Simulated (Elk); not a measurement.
# Does RbCrBr3 carry moments in Elk?

Wanted: the moments of RbCrBr3 and the energy gained by spin polarisation.

Main program and level: Elk 11.2.3 (patched build); PBE with U = 4.40 eV, J = 0.90 eV on Cr d; all-electron APW+lo, Dirac cores, scalar-relativistic bands.

### Step 1. Set-up

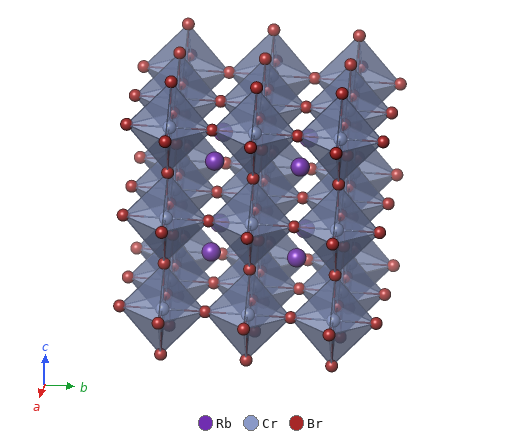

The cell as given, slightly off an axis (rubidium purple, chromium light blue, bromine red). 2×2×2 cells are drawn. Some periodic images of atoms are drawn too.

The cell is a made-up one and need not be a known phase.

### Step 2. Order 1, typed as ferro +

The parallel start comes first: it fits the smallest cell, keeps the most symmetry and shows whether parallel moments form. A Hubbard term is added for the open shell, at a value in common use.

Moments are seeded by fields in the spheres (the last three columns under atoms), set against the wanted direction and reduced each loop.

elk.in reads:

```
tasks
  0

xctype
  20

rgkmax
  7.0

nempty
  12

swidth
  0.005

reducebf
  0.6

epsengy
  1e-05

maxscl
  100

lmaxi
  2

mixtype
  3

mixsdb
  8

spinpol
  .true.

sppath
  './'

avec
  8.62668290687 0.00000000000 0.00000000000
  0.00000000000 8.62668290687 0.00000000000
  0.00000000000 0.00000000000 9.69516807280

atoms
  3
  'Rb.in'
  1
  0.5000000000 0.5000000000 0.5000000000   0.000000 0.000000 0.000000
  'Cr.in'
  1
  0.0000000000 0.0000000000 0.0000000000   0.000000 0.000000 -0.225000
  'Br.in'
  3
  0.0000000000 0.0000000000 0.5000000000   0.000000 0.000000 0.000000
  0.0000000000 0.5000000000 0.0000000000   0.000000 0.000000 0.000000
  0.5000000000 0.0000000000 0.0000000000   0.000000 0.000000 0.000000

ngridk
  4 4 4

dft+u
  1 1
  2 2 0.161697 0.033074
```

Run with:

```sh
> OMP_NUM_THREADS=4 elk
```

Numbers of over 12 decimals in the logs are rounded to 6 here.

What it wrote:

```text
Warning(gndstate): core states of species 3 leak from the muffin-tin :   0.1550193019E-03
Warning(gndstate): forces or DFT+U at lmaxo under 8 : 6
  [figures from our tests cut]: type lmaxo 8 and lmaxapw 10

--- INFO.OUT ---
┌─────────────────────────┐
│ Elk code version 11.2.3 │
└─────────────────────────┘

All units are atomic (Hartree, Bohr, etc.)

┌─────────────────────────────────────────────────┐
│ Ground-state run starting from atomic densities │
└─────────────────────────────────────────────────┘

Lattice vectors :
   8.626682907       0.000000000       0.000000000
   0.000000000       8.626682907       0.000000000
   0.000000000       0.000000000       9.695168073

Reciprocal lattice vectors :
  0.7283431390       0.000000000       0.000000000
   0.000000000      0.7283431390       0.000000000
   0.000000000       0.000000000      0.6480738921

Unit cell volume      :    721.5110920
Brillouin zone volume :   0.3437926543

Muffin-tin inner radius fraction :   0.1000000000E-01

Nuclei treated as point charges

Species : 1 (Rb)
 parameters loaded from : Rb.in
 name : rubidium
 nuclear charge    :   -37.00000000
 electronic charge :    37.00000000
 atomic mass :    155798.2686
 muffin-tin radius :    2.600000000
 number of radial points in muffin-tin :   1193
 inner part over the whole radius :   0.9947532429E-02
 number on inner part of muffin-tin    :    847
 approximate nuclear radius :   0.7999050501E-04
 number of mesh points to nuclear radius :    413
 atomic positions (lattice), magnetic fields (Cartesian) :
  1 :   0.00000000  0.00000000  0.00000000    0.00000000  0.00000000  0.00000000

Species : 2 (Cr)
 parameters loaded from : Cr.in
 name : chromium
 nuclear charge    :   -24.00000000
 electronic charge :    24.00000000
 atomic mass :    94783.09202
 muffin-tin radius :    2.131670727
 number of radial points in muffin-tin :    993
 inner part over the whole radius :   0.9896835194E-02
 number on inner part of muffin-tin    :    697
 approximate nuclear radius :   0.6987106690E-04
 number of mesh points to nuclear radius :    331
 atomic positions (lattice), magnetic fields (Cartesian) :
  1 :   0.50000000  0.50000000  0.50000000    0.00000000  0.00000000 -0.22500000

Species : 3 (Br)
 parameters loaded from : Br.in
 name : bromine
 nuclear charge    :   -35.00000000
 electronic charge :    35.00000000
 atomic mass :    145656.0816
 muffin-tin radius :    2.131670727
 number of radial points in muffin-tin :    993
 inner part over the whole radius :   0.9964795902E-02
 number on inner part of muffin-tin    :    701
 approximate nuclear radius :   0.7858070945E-04
 number of mesh points to nuclear radius :    346
 atomic positions (lattice), magnetic fields (Cartesian) :
  1 :   0.50000000  0.50000000  0.00000000    0.00000000  0.00000000  0.00000000
  2 :   0.50000000  0.00000000  0.50000000    0.00000000  0.00000000  0.00000000
  3 :   0.00000000  0.50000000  0.50000000    0.00000000  0.00000000  0.00000000

Total number of atoms per unit cell :    5
Total muffin-tin volume :    235.9186057
 ratio of muffin-tin to unit cell volume :   0.3269784877

Spin treatment :
 spin-polarised
 global magnetic field (Cartesian) :    0.000000000       0.000000000       0.000000000
 collinear magnetisation in z-direction

Number of Bravais lattice symmetries :   16
Number of crystal symmetries         :   16
Crystal has inversion symmetry
Real symmetric eigensolver will be used

k-point grid :      4     4     4
k-point offset :    0.000000000       0.000000000       0.000000000
k-point set is reduced with full crystal symmetry group
Total number of k-points :       18

Muffin-tin radius times maximum |G+k| :    7.000000000
 using average radius
Maximum |G+k| for APW functions       :    3.145591574
Maximum (1/2)|G+k|²                   :    4.947373176
Maximum |G| for potential and density :    12.00000000
Constant for pseudocharge density :    8
 order of it for each species :   15  15  15
 order of it for pair densities of each species (exact exchange by exxq0 0: 15) :   13   9   9
Radial integration step length :    1

G-vector grid sizes :     35    35    40
Number of G-vectors :    21049

Maximum angular momentum used for
 APW functions            :    8
 outer part of muffin-tin :    6
 inner part of muffin-tin :    2

Total nuclear charge    :   -166.0000000
Total core charge       :    92.00000000
Total valence charge    :    74.00000000
Total excess charge     :    0.000000000
Total electronic charge :    166.0000000

Effective Wigner radius, rₛ :    1.012392156

Number of empty states         :     60
Total number of valence states :    196
Total number of core states    :     92

Third-order local-orbitals added for an l without core states : T
Total number of local-orbitals :     91

Exchange-correlation functional :     20     0     0
 Perdew-Burke-Ernzerhof, Phys. Rev. Lett. 77, 3865 (1996)
 gradient requirement :    1
 generalised gradient approximation (GGA)

DFT+U calculation
 fully localised limit (FLL)
 see Phys. Rev. B 52, R5467 (1995)
 species : 2 (Cr), l = 2, U =   0.16169700, J =   0.03307400

Smearing type :    3
 Fermi-Dirac
Smearing width :   0.5000000000E-02
Effective electronic temperature (K) :    1578.875124

Mixing type :    3
 Broyden mixing, J. Phys. A: Math. Gen. 17, L317 (1984)

Kohn-Sham potential initialised from atomic data

┌──────────────────────────────┐
│ Self-consistent loop started │
└──────────────────────────────┘

┌─────────────────┐
│ Loop number : 1 │
└─────────────────┘

Energies :
 Fermi                       :     0.187995
 sum of occupied eigenvalues :     -6909.5203191891
 electron kinetic            :      12145.570947646
 core electron kinetic       :      11299.798897953
 Coulomb                     :     -23572.731418261
 Coulomb potential           :     -18485.061185837
 nuclear-nuclear             :     -1483.1073146136
 electron-nuclear            :     -25722.370493157
 Hartree                     :      3632.7463895105
 Madelung                    :     -14330.200825342
 xc potential                :     -569.91972077697
 xc effective B-field        :    -0.125116
 external B-field            :      0.000000
 exchange                    :     -418.57082364656
 correlation                 :     -8.122266
 DFT+U                       :     0.127083
 electron entropic           :    -0.54299934515909E-02
 total energy                :     -11853.731907494
 (external B-field energy excluded from total)

Density of states at Fermi energy :    65.16262879
 (states/Hartree/unit cell)

Estimated indirect band gap :   0.2770695287E-02
 from k-point 18 to k-point 9
Estimated direct band gap   :   0.5397349643E-02
 at k-point 3
[...]
total moment                :    3.071994290

┌─────────────────┐
│ Loop number : 2 │
└─────────────────┘

Energies :
 Fermi                       :     0.203337
 sum of occupied eigenvalues :     -6909.4165444422
 electron kinetic            :      12141.369319290
 core electron kinetic       :      11296.682297671
 Coulomb                     :     -23573.360527835
 Coulomb potential           :     -18484.563561125
 nuclear-nuclear             :     -1483.1073146136
 electron-nuclear            :     -25724.134380680
 Hartree                     :      3633.8811674585
 Madelung                    :     -14331.078747272
 xc potential                :     -565.99828210835
 xc effective B-field        :    -0.176304
 external B-field            :      0.000000
 exchange                    :     -418.66591545831
 correlation                 :     -8.117777
 DFT+U                       :     0.146918
 electron entropic           :    -0.22607918865420E-02
 total energy                :     -11858.630243968
 (external B-field energy excluded from total)

Density of states at Fermi energy :    25.21523935
 (states/Hartree/unit cell)

Estimated indirect band gap :   0.6099141607E-02
 from k-point 3 to k-point 13
Estimated direct band gap   :   0.1606807348E-01
 at k-point 7

Charges :
 core                        :    92.00000000
 valence                     :    74.00000000
 interstitial                :    10.03965035
 muffin-tins (core leakage)
  species : 1 (Rb)
   atom 1                    :    35.41247843     (  0.9329714437E-04)
  species : 2 (Cr)
   atom 1                    :    21.91668553     ( -0.2161579058E-06)
  species : 3 (Br)
   atom 1                    :    32.80550998     (  0.1533103970E-03)
   atom 2                    :    32.91283785     (  0.1545589562E-03)
   atom 3                    :    32.91283785     (  0.1545589562E-03)
 total in muffin-tins        :    155.9603496
 total calculated charge     :    165.9992419
 total charge                :    166.0000000
 error                       :   0.7580763594E-03

Moments :
 interstitial                :   0.5214364489
 muffin-tins
  species : 1 (Rb)
   atom 1                    :   0.6399157345E-02
  species : 2 (Cr)
   atom 1                    :    2.858240314
  species : 3 (Br)
   atom 1                    :   0.3036878276E-01
   atom 2                    :   0.6376647577E-01
   atom 3                    :   0.6376647577E-01
 total in muffin-tins        :    3.022541206
 total moment                :    3.543977655

RMS change in Kohn-Sham potential (target) :    2.464709837     (  0.1000000000E-05)
Absolute change in total energy (target)   :    4.898336474     (  0.1000000000E-04)

[... loops 3 to 20 left out ...]

┌──────────────────┐
│ Loop number : 21 │
└──────────────────┘

Energies :
 Fermi                       :     0.287310
 sum of occupied eigenvalues :     -6887.4407219029
 electron kinetic            :      12148.998350708
 core electron kinetic       :      11298.286798119
 Coulomb                     :     -23574.397576274
 Coulomb potential           :     -18480.622002842
 nuclear-nuclear             :     -1483.1073146136
 electron-nuclear            :     -25729.991664077
 Hartree                     :      3638.7014024161
 Madelung                    :     -14334.086574853
 xc potential                :     -555.57063680373
 xc effective B-field        :    -0.246433
 external B-field            :      0.000000
 exchange                    :     -418.99349349615
 correlation                 :     -8.113157
 DFT+U                       :     0.185647
 electron entropic           :    -0.99563127885798E-03
 total energy                :     -11852.321225262
 (external B-field energy excluded from total)

Density of states at Fermi energy :    11.32514008
 (states/Hartree/unit cell)

Estimated indirect band gap :   0.1083249751E-01
 from k-point 2 to k-point 3
Estimated direct band gap   :   0.4255332050E-01
 at k-point 8

Charges :
 core                        :    92.00000000
 valence                     :    74.00000000
 interstitial                :    9.728857609
 muffin-tins (core leakage)
  species : 1 (Rb)
   atom 1                    :    35.45533684     (  0.9339431273E-04)
  species : 2 (Cr)
   atom 1                    :    22.31642623     ( -0.2161683881E-06)
  species : 3 (Br)
   atom 1                    :    32.77815034     (  0.1537389288E-03)
   atom 2                    :    32.86061449     (  0.1550192990E-03)
   atom 3                    :    32.86061449     (  0.1550192990E-03)
 total in muffin-tins        :    156.2711424
 total calculated charge     :    165.9992990
 total charge                :    166.0000000
 error                       :   0.7010179275E-03

Moments :
 interstitial                :   0.5125643724
 muffin-tins
  species : 1 (Rb)
   atom 1                    :   0.3997163774E-02
  species : 2 (Cr)
   atom 1                    :    3.418288183
  species : 3 (Br)
   atom 1                    :   0.1289574049E-01
   atom 2                    :   0.2588311527E-01
   atom 3                    :   0.2588311527E-01
 total in muffin-tins        :    3.486947318
 total moment                :    3.999511691

RMS change in Kohn-Sham potential (target) :   0.4297560121E-06 (  0.1000000000E-05)
Absolute change in total energy (target)   :   0.7864846339E-05 (  0.1000000000E-04)

Convergence targets achieved

┌──────────────────┐
│ Loop number : 22 │
└──────────────────┘

Energies :
 Fermi                       :     0.287310
 sum of occupied eigenvalues :     -6887.4407277576
 electron kinetic            :      12148.998345110
 core electron kinetic       :      11298.286795054
 Coulomb                     :     -23574.397575875
 Coulomb potential           :     -18480.621995768
 nuclear-nuclear             :     -1483.1073146136
 electron-nuclear            :     -25729.991670561
 Hartree                     :      3638.7014092994
 Madelung                    :     -14334.086577991
 xc potential                :     -555.57064445672
 xc effective B-field        :    -0.246432
 external B-field            :      0.000000
 exchange                    :     -418.99349397668
 correlation                 :     -8.113157
 DFT+U                       :     0.185647
 electron entropic           :    -0.99558060479206E-03
 total energy                :     -11852.321230590
 (external B-field energy excluded from total)

Density of states at Fermi energy :    11.32441619
 (states/Hartree/unit cell)

Estimated indirect band gap :   0.1083236344E-01
 from k-point 2 to k-point 3
Estimated direct band gap   :   0.4255395698E-01
 at k-point 8

Charges :
 core                        :    92.00000000
 valence                     :    74.00000000
 interstitial                :    9.728857203
 muffin-tins (core leakage)
  species : 1 (Rb)
   atom 1                    :    35.45533687     (  0.9339431011E-04)
  species : 2 (Cr)
   atom 1                    :    22.31642721     ( -0.2161686599E-06)
  species : 3 (Br)
   atom 1                    :    32.77814892     (  0.1537389535E-03)
   atom 2                    :    32.86061490     (  0.1550193019E-03)
   atom 3                    :    32.86061490     (  0.1550193019E-03)
 total in muffin-tins        :    156.2711428
 total calculated charge     :    165.9992990
 total charge                :    166.0000000
 error                       :   0.7010188362E-03

Moments :
 interstitial                :   0.5125651365
 muffin-tins
  species : 1 (Rb)
   atom 1                    :   0.3997174169E-02
  species : 2 (Cr)
   atom 1                    :    3.418285001
  species : 3 (Br)
   atom 1                    :   0.1289589969E-01
   atom 2                    :   0.2588418989E-01
   atom 3                    :   0.2588418989E-01
 total in muffin-tins        :    3.486946455
 total moment                :    3.999511591

┌──────────────────────────────┐
│ Self-consistent loop stopped │
└──────────────────────────────┘

Warning : core states of species 3 leak from the muffin-tin :   0.1550193019E-03

Warning : forces or DFT+U at lmaxo under 8 : 6

Wrote STATE.OUT
```

Run time: 3.1 min. Hardware: 4 threads of Arm Neoverse V1, shared host; peak memory 0.47 GiB; 11 min of CPU time.

Spin moment in the muffin-tin sphere by atom:

```
atom  spin moment in the muffin-tin sphere (μB)
 Rb1                                       0.00
 Cr2                                       3.42
 Br3                                       0.01
 Br4                                       0.03
 Br5                                       0.03
```

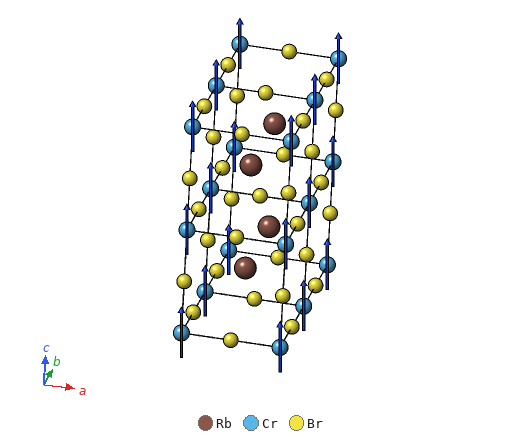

Spin moment in the muffin-tin sphere as arrows, the longest 3.42 μB. Up and down stand for the sign. Arrows give size and sign along the axis of quantisation, drawn up and down the page. 1×2×2 cells are drawn. Some periodic images of atoms are drawn too.

This step gave:

* density of states at the Fermi level: 0.4162 states/eV/cell
* moment between the spheres: 0.5126 μB
* magnetization: 4.000 μB
* final state: ferromagnetic

After 22 cycles the largest moment stands at 3.42 μB.

[end of part 1 of 2]

[Logs and program files are shortened in this print: banners, set-up blocks, solver, clock and traceback lines can be left out without a mark of their own.]

[Logs are printed without paths, hosts, clocks, repeated set-up lines and the standing remarks that a program may print on its own settings, such as how far it seeks lower states.]

[Hosts, paths, dates, database ids (printed as entryN), source tags and the programs' standing remarks are cut or masked in the printed files.]

[Where a cell is said to come from a database of computed structures, the database is the Materials Project.]
